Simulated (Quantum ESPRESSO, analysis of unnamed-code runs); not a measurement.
# Vibrations at H_i in GaP (F-43m) from displaced atoms (Quantum ESPRESSO), part 2 of 2

Aim: the highest vibrational modes at H_i in GaP (F-43m), charge 0, from forces under small displacements. Model: a cell of 54 host atoms with 1 H put in.

Quantum ESPRESSO 7.5; Quantum ESPRESSO plane-wave DFT, PBE, GBRV 1.5 PBE potentials; relaxation and finite-displacement force constants of a defect supercell.

So far: The starting structure; Relaxation.

## (3) Displaced atoms

Level of this step: Quantum ESPRESSO plane-wave DFT, PBE, GBRV 1.5 PBE potentials; single point of a defect supercell with one atom displaced (Quantum ESPRESSO).

Forces at +u and −u give one row of force constants by a central difference; the threshold is tighter, since small differences of forces are read.

5 atoms, the light atom and those nearest to it (P8, P20, P26, P30 and H55) are moved by ±0.015 Å along x, y and z, one at a time: 30 runs. The first:

The input, pw.in:

```
&CONTROL
  calculation = 'scf'
  prefix = 'pwscf'
  outdir = './tmp'
  pseudo_dir = './pseudo'
  tprnfor = .true.
  disk_io = 'low'
/
&SYSTEM
  ibrav = 0
  nat = 55
  ntyp = 3
  ecutwfc = 45
  ecutrho = 360
  nbnd = 333
  occupations = 'smearing'
  smearing = 'fd'
  degauss = 0.00073499
  nspin = 2
  starting_magnetization(1) = 0.0263
  starting_magnetization(2) = 0.1
  starting_magnetization(3) = 0.5
  tot_magnetization = 1
  nosym = .true.
/
&ELECTRONS
  conv_thr = 1d-09
  electron_maxstep = 100
  mixing_beta = 0.3
  startingpot = 'file'
  startingwfc = 'file'
/
ATOMIC_SPECIES
Ga    69.7230 ga_pbe_v1.4.uspp.F.UPF
P     30.9738 p_pbe_v1.5.uspp.F.UPF
H      1.0080 h_pbe_v1.4.uspp.F.UPF
CELL_PARAMETERS angstrom
   0.0000000000    8.2425053631    8.2425053631
   8.2425053631    0.0000000000    8.2425053631
   8.2425053631    8.2425053631    0.0000000000
ATOMIC_POSITIONS angstrom
Ga     0.0149523026    0.0157989992    0.0144663365
P      4.1390782707    4.1391678449    4.1437050128
[... 17 atom lines left out ...]
P      4.1013124594    6.8805621562    6.8515803529
[... 5 atom lines left out ...]
P      6.5420864670    6.5439635187    9.2928780617
[... 6 atom lines left out ...]
Ga     8.3172100061    5.4376594586    8.1890575815
[... 11 atom lines left out ...]
Ga     5.4369577829    8.3200052898    8.1880464898
[... 3 atom lines left out ...]
Ga     5.4371494079    5.4377765999   11.0685311814
[... 5 atom lines left out ...]
H      5.6876731328    5.6885905017    8.4372569167
K_POINTS gamma
```

On the command line:

```bash
$ OMP_NUM_THREADS=1 mpirun -n 4 pw.x -in pw.in > pw.out
```

Log:

```text
[shortened: banners, details of potentials and solvers, and blank lines are left out]
[banner, memory and clock lines left out]
     gamma-point specific algorithms are used
     one sub-group per band group will be used
     bravais-lattice index     =            0
     lattice parameter (alat)  =      22.0279  a.u.
     unit-cell volume          =    7557.9552 (a.u.)^3
     number of atoms/cell      =           55
     number of atomic types    =            3
     number of electrons       =       649.00 (up: 325.00, down: 324.00)
     number of Kohn-Sham states=          333
     kinetic-energy cutoff     =      45.0000  Ry
     charge density cutoff     =     360.0000  Ry
     scf convergence threshold =      1.0E-09
     mixing beta               =       0.3000
     number of iterations used =            8  plain     mixing
     Exchange-correlation=  SLA  PW   PBX  PBC
                           (   1   4   3   4   0   0   0)
     crystal axes: (cart. coord. in units of alat)
[...]
total energy              =  -11635.01649763 Ry
     estimated scf accuracy    <       0.00659080 Ry
     total magnetization       =     1.00 Bohr mag/cell
[...]
iteration # 10     ecut=    45.00 Ry     beta= 0.30
[...]
k = 0.0000 0.0000 0.0000 ( 19259 PWs)   bands (ev):
   -86.6260 -86.6260 -86.6259 -86.6258 -86.6255 -86.6254 -86.6237 -86.6237
[...]
k = 0.0000 0.0000 0.0000 ( 19259 PWs)   bands (ev):
   -86.6260 -86.6259 -86.6259 -86.6258 -86.6255 -86.6254 -86.6237 -86.6237
[...]
the spin up/dw Fermi energies are     8.6484    7.8974 ev
!    total energy              =  -11635.01743652 Ry
     estimated scf accuracy    <          5.8E-10 Ry
[...]
total magnetization       =     1.00 Bohr mag/cell
     absolute magnetization    =     1.14 Bohr mag/cell
     convergence has been achieved in  10 iterations
     Forces acting on atoms (cartesian axes, Ry/au):
     atom    1 type  1   force =     0.00015172    0.00002131    0.00005523
[...]
Total force =     0.007870     Total SCF correction =     0.000155
```

Force on H55 when it is itself moved (eV/Å):

```csv
move,Fx,Fy,Fz
−x,0.0844,0.0557,0.0562
+x,-0.0843,-0.0526,-0.0522
−y,0.0535,0.0867,0.0562
+y,-0.0548,-0.0822,-0.0523
−z,0.0536,0.0558,0.0872
+z,-0.0549,-0.0527,-0.0818
```

## (4) The modes

The force constants among the moved atoms are symmetrised, corrected on the diagonal by the sum over all atoms, weighted by the masses and diagonalised.

Frequencies (cm⁻¹): 132, 303, 303, 314, 314, 315, 318, 319, 319, 337, 339, 339, 739, 740, 1887.

The highest, neighbours within 1.3 cm⁻¹ together:

| mode (cm⁻¹) | modes | mostly on | share |
| --- | --- | --- | --- |
| 1887 | 1 | H55 | 0.97 |
| 740 | 2 | H55 | 0.99 |
| 338 | 3 | 4 P atoms | 1.00 |
| 319 | 3 | 4 P atoms | 1.00 |
| 314 | 3 | 3 P atoms | 1.00 |

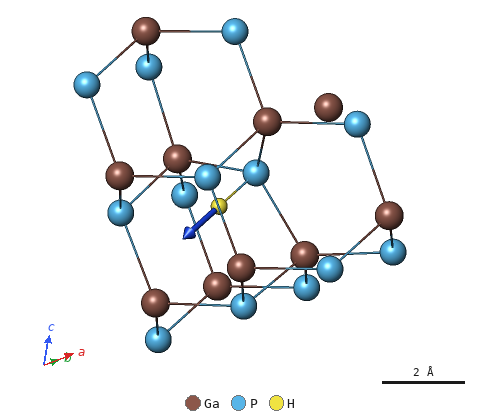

Displacements in the mode at 1887 cm⁻¹; arrows are exaggerated. Bonds to atoms that aren't drawn are left out.

With one mass changed (modes that lie mostly on that atom and can be followed):

```csv
atom,new mass (u),mode (cm⁻¹),with the new mass (cm⁻¹),old over new
H55,2.014,1887,1352,1.396
H55,2.014,740,526,1.406
H55,2.014,740,526,1.406
```

## (5) Outcome

| Item | Value |
| --- | --- |
| atoms displaced | 5 |
| highest modes | 1887, 740 (2 modes), 338 (3 modes), 319 (3 modes) cm⁻¹ |
| highest mode lies on | H55, share 0.97 |

**Reading.** The highest mode lies at 1887 cm⁻¹, with a share of 0.97 on H55. In the relaxed cell the nearest neighbours of H55 are P26 at 1.48 Å, P20 at 2.54 Å and P8 at 2.54 Å. Whether the electrons beyond those of H⁺ bind to the hydrogen or fill the cell's lowest conduction state wasn't tested here. A mass of 2.01 u on H55 moves the 1887 cm⁻¹ mode to 1352 cm⁻¹, a ratio of 1.396 against 1.414 for the atom alone on a fixed wall. The host's spectrum isn't part of this session; modes inside it are discrete here only because the other atoms are held. Limits: harmonic modes at zero temperature, one cell at the zone centre, and PBE's own bond lengths, which move frequencies by a few per cent; hydrogen in a bridge or a short hydrogen bond is strongly anharmonic, and modes on the outer displaced atoms depend on the cut.

[Logs are printed without paths, hosts, clocks, repeated set-up lines and the standing remarks that a program may print on its own settings, such as how far it seeks lower states.]

[Hosts, paths, dates, database ids (printed as entryN), source tags and the programs' standing remarks are cut or masked in the printed files.]
